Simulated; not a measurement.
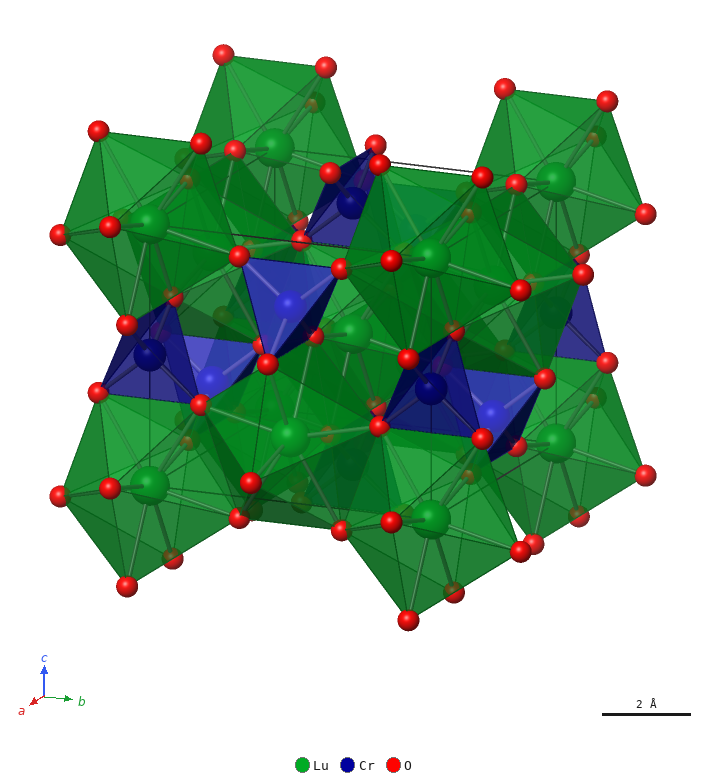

Fig. 1: The structure as given in the input (polyhedral view of the cell 2 times as large as that of the calculation, set on its symmetry axes, seen slightly off an axis; polyhedra are completed across the faces of the cell). An atom can appear more than once, as a periodic image.

**LuCrO4: geometry relaxation (part 1 of 3)**

The run: geometry relaxation of LuCrO4 (I4₁/amd, 12 atoms in the cell). Method and program: DFT PBEsol, scalar-relativistic, plane waves, PAW, spin-polarised.

The structure derives from an entry of the Crystallography Open Database. Figures and captions count atoms from 1; the log counts them from 0 in places.

## Input file
```yaml
crystal:
  lattice:
    - [-3.52517315, 3.52517315, 3.11029935]
    - [3.52517315, -3.52517315, 3.11029935]
    - [3.52517315, 3.52517315, -3.11029935]
  atoms:
    - { symbol: Lu, position: [0.0, 0.0, 0.0] }
    - { symbol: Lu, position: [0.75, 0.25, 0.5] }
    - { symbol: Cr, position: [0.5, 0.5, 0.0], spin: 0.75 }
    - { symbol: Cr, position: [0.25, 0.75, 0.5], spin: 0.75 }
    - { symbol: O, position: [0.514, 0.332, 0.182] }
    - { symbol: O, position: [0.082, 0.4, 0.318] }
    - { symbol: O, position: [0.15, 0.332, 0.818] }
    - { symbol: O, position: [0.082, 0.764, 0.682] }
    - { symbol: O, position: [0.236, 0.918, 0.318] }
    - { symbol: O, position: [0.668, 0.486, 0.818] }
    - { symbol: O, position: [0.6, 0.918, 0.682] }
    - { symbol: O, position: [0.668, 0.85, 0.182] }
basis:
  ecutwfc: 420
kpoints:
  mp_grid: { grid: [4, 4, 4] }
hamiltonian:
  xc: pbesol
scf:
  occupations: { method: gaussian, width: 0.1 }
output:
  forces: true
  stress: true
  eigenvalues: true
  populations: true
magnetization:
  spin_polarized: true
relax:
  adjacent_minimum: "off"
  f_tol: 0.05
  max_steps: 80
  cell: { stress_tol: 0.5 }
```

Machine: 8 threads of Arm Neoverse V2, 24 GiB of memory available, shared host.

Launched with:
```bash
dft run input.yaml --threads 8 --pin off --max-ram 14336MiB --backend cpu --events-out ev --progress --plain --runs-dir out
```

## Output
```
Lu: projections on atomic orbitals take those of the free atom [Kr 4d10] 4f14 5s2 5p6 5d1 6s2, of charge +0.00 (hamiltonian.pseudopotentials.projection_atoms); the dataset's partial waves leave at most 5.1e-5 of an orbital's norm unspanned inside its sphere
Engine: dft, aarch64-unknown-linux-gnu
Pseudopotentials: kind: paw
Pseudopotential: Lu, paw, valence charge 25, recommended cutoff 420 eV (normal), Lu.paw
Pseudopotential: Cr, paw, valence charge 14, recommended cutoff 420 eV (normal), Cr.paw
Pseudopotential: O, paw, valence charge 6, recommended cutoff 420 eV (normal), O.paw
Functional definition: PBEsol
  exchange = pbesol_x
  correlation = pbesol_c
Crystal: 12 atoms, lattice volume = 154.605 Å³
Basis set: ecut = 420 eV, 3047 PW (Γ), exchange–correlation on 80×80×80 points (8 copies of the dense FFT grid, shifted against one another)
Bands: 77, of which v1, the nominal top of the filled ones, is band 63 counted from 1 (62 counted from 0)
Symmetry: 16 space group operations
Space group: I41/amd (ITA 141), of the structure as read, at distance tolerance 5.4e-5 Å
Magnetic group: BNS 141.551 (UNI 1211), of the structure as read, at distance tolerance 5.4e-5 Å
k-points: 13 of 64
Non-local potential: Lu, projectors of the file, l = 0: 3, l = 1: 2, l = 2: 2, l = 3: 3
Non-local potential: Cr, projectors of the file, l = 0: 3, l = 1: 2, l = 2: 3, l = 3: 1
Non-local potential: O, projectors of the file, l = 0: 2, l = 1: 2, l = 2: 1
PAW form: soft (Blöchl's): semilocal exchange-correlation on the pseudo side does not see the compensation charge
PAW frozen core: Lu, regenerated for the run's functional, and the local potential with it (the file was generated under x = pbe(κ = 0.804, μ = 0.2195149727645171), c = pbe(β = 0.06672455060314922))
PAW frozen core: Cr, regenerated for the run's functional, and the local potential with it (the file was generated under x = pbe(κ = 0.804, μ = 0.2195149727645171), c = pbe(β = 0.06672455060314922))
PAW frozen core: O, regenerated for the run's functional, and the local potential with it (the file was generated under x = pbe(κ = 0.804, μ = 0.2195149727645171), c = pbe(β = 0.06672455060314922))
PAW one-centre angular grid: Lu, 590 points (default); XC on 64 Gauss nodes
PAW one-centre angular grid: Cr, 590 points (default); XC on 64 Gauss nodes
PAW one-centre angular grid: O, 110 points (default); XC on 64 Gauss nodes
Initial density: superposition of atomic densities (chi_scale 0.1, normalization cell, long waves kept (reshape's long-wave potential 0.02 eV rms))
Starting moments: Σ|m| = 1.5 μB on 2 of 12 sites
Initial wavefunctions: pseudopotential atomic-orbital guess
Functional: x = pbesol(κ = 0.804, μ = 0.12345679012345678), c = pbesol(β = 0.046)
SCF iter   1: F=—  HF=-40432.469277 eV  |F-HF|=—  |Δ(HF+E_count)|=         —  Δρ=7.34e-2 (↑7.34e-2 ↓6.76e-2)  dr2=4.61e1  dr2_m=6.52e-2  M=1.372 μB ∫|m|=1.535 μB  β_m=0.30  ethr=3.10e-3  ⟨swp⟩=5.4  Hψ=8141  notcnv=0
Mixer restart at iter 1: flushing history
preconditioner: auto → Kerker (q_TF=auto, 2.637 Å⁻¹)  [metal: Δε(μ)=0.019 eV  Ē_g=12.080 eV  σ=0.100 eV  W_gap=0.11  n_scr=46 (ndim 8)  ℏωp=29.0 eV  f_vac=0.026  D(μ)=10.18/eV (n_scr^D=102)]
spin=Collinear: Kerker preconditioning applied to the charge; magnetization (m = ρ↑ − ρ↓) channel mixes plain (no charge-response kernel on spin).
SCF iter   2: F=—  HF=-40423.237342 eV  |F-HF|=—  |Δ(HF+E_count)|=    9.23e0  Δρ=3.87e-2 (↑3.55e-2 ↓3.87e-2)  dr2=1.43e1  dr2_m=1.07e-1  M=1.563 μB ∫|m|=1.659 μB  β_m=0.42  ethr=3.10e-3  ⟨swp⟩=4.5  Hψ=4526  notcnv=0  defer=157
SCF iter   3: F=—  HF=-40419.014241 eV  |F-HF|=—  |Δ(HF+E_count)|=    4.22e0  Δρ=1.99e-2 (↑1.99e-2 ↓1.73e-2)  dr2=3.28e0  dr2_m=6.16e-2  M=1.744 μB ∫|m|=1.832 μB  β_m=0.52  ethr=3.10e-3  ⟨swp⟩=4.2  Hψ=3809  notcnv=0  defer=156
SCF iter   4: F=—  HF=-40418.729106 eV  |F-HF|=—  |Δ(HF+E_count)|=   2.85e-1  Δρ=9.90e-3 (↑9.90e-3 ↓7.24e-3)  dr2=5.85e-1  dr2_m=2.05e-2  M=1.907 μB ∫|m|=1.998 μB  β_m=0.54  ethr=2.60e-3  ⟨swp⟩=3.7  Hψ=4415  notcnv=0  defer=164
SCF iter   5: F=—  HF=-40418.784094 eV  |F-HF|=—  |Δ(HF+E_count)|=   5.50e-2  Δρ=6.91e-3 (↑6.91e-3 ↓4.26e-3)  dr2=2.90e-1  dr2_m=7.84e-3  M=1.959 μB ∫|m|=2.071 μB  β_m=0.74  ethr=4.64e-4  ⟨swp⟩=2.5  Hψ=4123  notcnv=0  defer=172
SCF iter   6: F=—  HF=-40418.770167 eV  |F-HF|=—  |Δ(HF+E_count)|=         —  Δρ=3.04e-3 (↑2.94e-3 ↓3.04e-3)  dr2=5.08e-2  dr2_m=4.36e-4  M=1.975 μB ∫|m|=2.126 μB  β_m=0.74  ethr=2.30e-4  ⟨swp⟩=3.7  Hψ=4093  notcnv=0  defer=172
Mixer restart at iter 6: flushing history
SCF iter   7: F=—  HF=-40418.788534 eV  |F-HF|=—  |Δ(HF+E_count)|=   1.84e-2  Δρ=1.70e-3 (↑1.70e-3 ↓1.45e-3)  dr2=2.02e-2  dr2_m=1.93e-4  M=1.975 μB ∫|m|=2.133 μB  β_m=0.66  ethr=4.03e-5  ⟨swp⟩=2.9  Hψ=5129  notcnv=0  defer=178
SCF iter   8: F=—  HF=-40418.784576 eV  |F-HF|=—  |Δ(HF+E_count)|=   3.96e-3  Δρ=1.02e-3 (↑8.77e-4 ↓1.02e-3)  dr2=1.03e-2  dr2_m=8.22e-5  M=1.976 μB ∫|m|=2.134 μB  β_m=0.64  ethr=1.60e-5  ⟨swp⟩=3.0  Hψ=4133  notcnv=0  defer=178
SCF iter   9: F=—  HF=-40418.783685 eV  |F-HF|=—  |Δ(HF+E_count)|=   8.91e-4  Δρ=8.32e-4 (↑7.91e-4 ↓8.32e-4)  dr2=6.84e-3  dr2_m=1.82e-5  M=1.976 μB ∫|m|=2.136 μB  β_m=0.63  ethr=8.15e-6  ⟨swp⟩=2.0  Hψ=3794  notcnv=0  defer=178
SCF iter  10: F=—  HF=-40418.783749 eV  |F-HF|=—  |Δ(HF+E_count)|=   6.39e-5  Δρ=4.65e-4 (↑4.65e-4 ↓4.41e-4)  dr2=1.69e-3  dr2_m=2.78e-6  M=1.977 μB ∫|m|=2.139 μB  β_m=0.72  ethr=5.43e-6  ⟨swp⟩=2.0  Hψ=3306  notcnv=0  defer=178
SCF iter  11: F=—  HF=-40418.784095 eV  |F-HF|=—  |Δ(HF+E_count)|=   3.46e-4  Δρ=1.92e-4 (↑1.85e-4 ↓1.92e-4)  dr2=4.55e-4  dr2_m=9.83e-7  M=1.977 μB ∫|m|=2.138 μB  β_m=0.86  ethr=1.34e-6  ⟨swp⟩=2.0  Hψ=3468  notcnv=0  defer=178
SCF iter  12: F=—  HF=-40418.784151 eV  |F-HF|=—  |Δ(HF+E_count)|=   5.64e-5  Δρ=4.65e-5 (↑4.65e-5 ↓4.21e-5)  dr2=1.43e-5  dr2_m=2.71e-7  M=1.977 μB ∫|m|=2.138 μB  β_m=0.86  ethr=3.61e-7  ⟨swp⟩=2.0  Hψ=3608  notcnv=0  defer=178
SCF iter  13: F=—  HF=-40418.784286 eV  |F-HF|=—  |Δ(HF+E_count)|=   1.34e-4  Δρ=1.64e-5 (↑1.33e-5 ↓1.64e-5)  dr2=1.41e-6  dr2_m=6.01e-8  M=1.977 μB ∫|m|=2.138 μB  β_m=0.87  ethr=1.13e-8  ⟨swp⟩=2.2  Hψ=3646  notcnv=0  defer=178
SCF iter  14: F=—  HF=-40418.784286 eV  |F-HF|=—  |Δ(HF+E_count)|=   6.45e-7  Δρ=6.49e-6 (↑4.16e-6 ↓6.49e-6)  dr2=1.71e-7  dr2_m=6.00e-9  M=1.977 μB ∫|m|=2.138 μB  β_m=0.94  ethr=1.12e-9  ⟨swp⟩=2.0  Hψ=3624  notcnv=0  defer=178
SCF iter  15: F=—  HF=-40418.784286 eV  |F-HF|=—  |Δ(HF+E_count)|=   1.08e-7  Δρ=1.51e-6 (↑1.51e-6 ↓1.51e-6)  dr2=1.32e-8  dr2_m=2.21e-10  M=1.977 μB ∫|m|=2.138 μB  β_m=0.92  ethr=1.36e-10  ⟨swp⟩=2.0  Hψ=3606  notcnv=0  defer=178
SCF iter  16: F=-40418.784286 eV  HF=-40418.784286 eV  |F-HF|=2.37e-9  |Δ(HF+E_count)|=   8.21e-9  Δρ=9.02e-7 (↑7.31e-7 ↓9.02e-7)  dr2=4.39e-9  dr2_m=5.50e-11  M=1.977 μB ∫|m|=2.138 μB  ethr=1.05e-11  ⟨swp⟩=14.1  Hψ=12331  notcnv=0
SCF 1 converged in 16 iterations: F = -40418.784286 eV  dr2 = 4.39e-9
  greatest PAW one-centre occupation: 1.000 electrons in one spin orbital (limit 2), on the Cr atom at site 3 (counted from 0), in its partial waves of l = 0
relax step   1: F+E_penalty+E_count = -40418.78428628 eV  Δ(F+E_penalty+E_count) = +0.000e0 eV  max|allowed force component| = 1.544e0 eV/Å  Δτ_max = 0.0000 Å  P = +1.113 GPa  Ω = 154.605 Å³  (16 SCF iters, dr2 threshold 1.00e-7 eV, accepted)
Crystal: 12 atoms, lattice volume = 144.599 Å³
Basis set: ecut = 420 eV, 2815 PW (Γ), exchange–correlation on 80×80×80 points (8 copies of the dense FFT grid, shifted against one another)
Initial density: handed on by an earlier stage of this run
Starting moments: Σ|m| = 1.5 μB on 2 of 12 sites; this step starts from the density that it was given
Initial wavefunctions: those handed on with the density
iter 1 solved again at ethr=1.74e-4 eV; its pass at ethr=3.10e-3 eV (dr2=2.20e-1 eV) is discarded
SCF iter   1: F=—  HF=-40419.172980 eV  |F-HF|=—  |Δ(HF+E_count)|=         —  Δρ=4.68e-3 (↑4.58e-3 ↓4.68e-3)  dr2=2.21e-1  dr2_m=1.95e-3  M=1.975 μB ∫|m|=2.136 μB  β_m=0.30  ethr=1.74e-4  ⟨swp⟩=2.3  Hψ=13399  notcnv=0
preconditioner: auto → Kerker (q_TF=auto, 2.666 Å⁻¹)  [metal: Δε(μ)=0.026 eV  Ē_g=12.321 eV  σ=0.100 eV  W_gap=0.15  n_scr=46 (ndim 8)  ℏωp=31.8 eV  f_vac=0.097  D(μ)=7.98/eV (n_scr^D=70)]
spin=Collinear: Kerker preconditioning applied to the charge; magnetization (m = ρ↑ − ρ↓) channel mixes plain (no charge-response kernel on spin).
SCF iter   2: F=—  HF=-40419.173956 eV  |F-HF|=—  |Δ(HF+E_count)|=   9.76e-4  Δρ=3.81e-3 (↑3.59e-3 ↓3.81e-3)  dr2=1.69e-1  dr2_m=1.06e-3  M=1.976 μB ∫|m|=2.140 μB  β_m=0.47  ethr=1.74e-4  ⟨swp⟩=2.0  Hψ=2171  notcnv=0
SCF iter   3: F=—  HF=-40419.149379 eV  |F-HF|=—  |Δ(HF+E_count)|=   2.46e-2  Δρ=1.94e-3 (↑1.94e-3 ↓1.47e-3)  dr2=2.30e-2  dr2_m=1.94e-4  M=1.981 μB ∫|m|=2.154 μB  β_m=0.51  ethr=1.34e-4  ⟨swp⟩=3.7  Hψ=4649  notcnv=0
SCF iter   4: F=—  HF=-40419.138548 eV  |F-HF|=—  |Δ(HF+E_count)|=   1.08e-2  Δρ=1.36e-3 (↑1.36e-3 ↓1.14e-3)  dr2=7.38e-3  dr2_m=1.13e-4  M=1.982 μB ∫|m|=2.155 μB  β_m=0.74  ethr=1.82e-5  ⟨swp⟩=3.6  Hψ=5125  notcnv=0  defer=24
SCF iter   5: F=—  HF=-40419.143748 eV  |F-HF|=—  |Δ(HF+E_count)|=   5.20e-3  Δρ=8.84e-4 (↑8.84e-4 ↓7.40e-4)  dr2=7.07e-3  dr2_m=1.75e-5  M=1.981 μB ∫|m|=2.152 μB  β_m=0.74  ethr=5.86e-6  ⟨swp⟩=3.0  Hψ=4991  notcnv=0  defer=65
SCF iter   6: F=—  HF=-40419.141562 eV  |F-HF|=—  |Δ(HF+E_count)|=   2.19e-3  Δρ=6.22e-4 (↑6.22e-4 ↓6.17e-4)  dr2=2.24e-3  dr2_m=5.66e-6  M=1.982 μB ∫|m|=2.153 μB  β_m=0.67  ethr=5.61e-6  ⟨swp⟩=2.5  Hψ=4313  notcnv=0  defer=63
SCF iter   7: F=—  HF=-40419.141699 eV  |F-HF|=—  |Δ(HF+E_count)|=   1.37e-4  Δρ=2.97e-4 (↑2.97e-4 ↓2.89e-4)  dr2=6.35e-4  dr2_m=1.29e-6  M=1.982 μB ∫|m|=2.153 μB  β_m=0.84  ethr=1.78e-6  ⟨swp⟩=2.2  Hψ=3266  notcnv=0  defer=65
SCF iter   8: F=—  HF=-40419.141726 eV  |F-HF|=—  |Δ(HF+E_count)|=   2.77e-5  Δρ=7.56e-5 (↑6.92e-5 ↓7.56e-5)  dr2=4.10e-5  dr2_m=5.64e-7  M=1.982 μB ∫|m|=2.152 μB  β_m=0.92  ethr=5.04e-7  ⟨swp⟩=2.2  Hψ=3428  notcnv=0  defer=68
SCF iter   9: F=—  HF=-40419.141743 eV  |F-HF|=—  |Δ(HF+E_count)|=   1.63e-5  Δρ=3.97e-5 (↑3.96e-5 ↓3.97e-5)  dr2=1.16e-5  dr2_m=9.47e-9  M=1.982 μB ∫|m|=2.152 μB  β_m=0.96  ethr=3.25e-8  ⟨swp⟩=3.3  Hψ=5011  notcnv=0  defer=68
SCF iter  10: F=—  HF=-40419.141744 eV  |F-HF|=—  |Δ(HF+E_count)|=   1.69e-6  Δρ=1.92e-5 (↑1.92e-5 ↓1.88e-5)  dr2=2.35e-6  dr2_m=1.65e-9  M=1.982 μB ∫|m|=2.152 μB  β_m=0.98  ethr=9.24e-9  ⟨swp⟩=2.2  Hψ=3577  notcnv=0  defer=69
SCF iter  11: F=—  HF=-40419.141745 eV  |F-HF|=—  |Δ(HF+E_count)|=   7.62e-8  Δρ=2.99e-6 (↑2.75e-6 ↓2.99e-6)  dr2=3.53e-8  dr2_m=1.56e-10  M=1.982 μB ∫|m|=2.152 μB  β_m=0.98  ethr=1.86e-9  ⟨swp⟩=2.3  Hψ=3661  notcnv=0  defer=69
SCF iter  12: F=-40419.141745 eV  HF=-40419.141745 eV  |F-HF|=3.97e-8  |Δ(HF+E_count)|=   2.88e-8  Δρ=2.82e-6 (↑2.77e-6 ↓2.82e-6)  dr2=5.68e-8  dr2_m=2.44e-11  M=1.982 μB ∫|m|=2.152 μB  ethr=2.80e-11  ⟨swp⟩=11.5  Hψ=13241  notcnv=0
SCF 2 converged in 12 iterations: F = -40419.141745 eV  dr2 = 5.68e-8
[... from here on the iterations of each SCF are left out, up to the last one ...]
```

Run time: the PBEsol cell relaxation behind this (12 atoms in its input) took 27 s (wall time) on 8 threads of Arm Neoverse V2. The machine was shared, and the program was a development build.
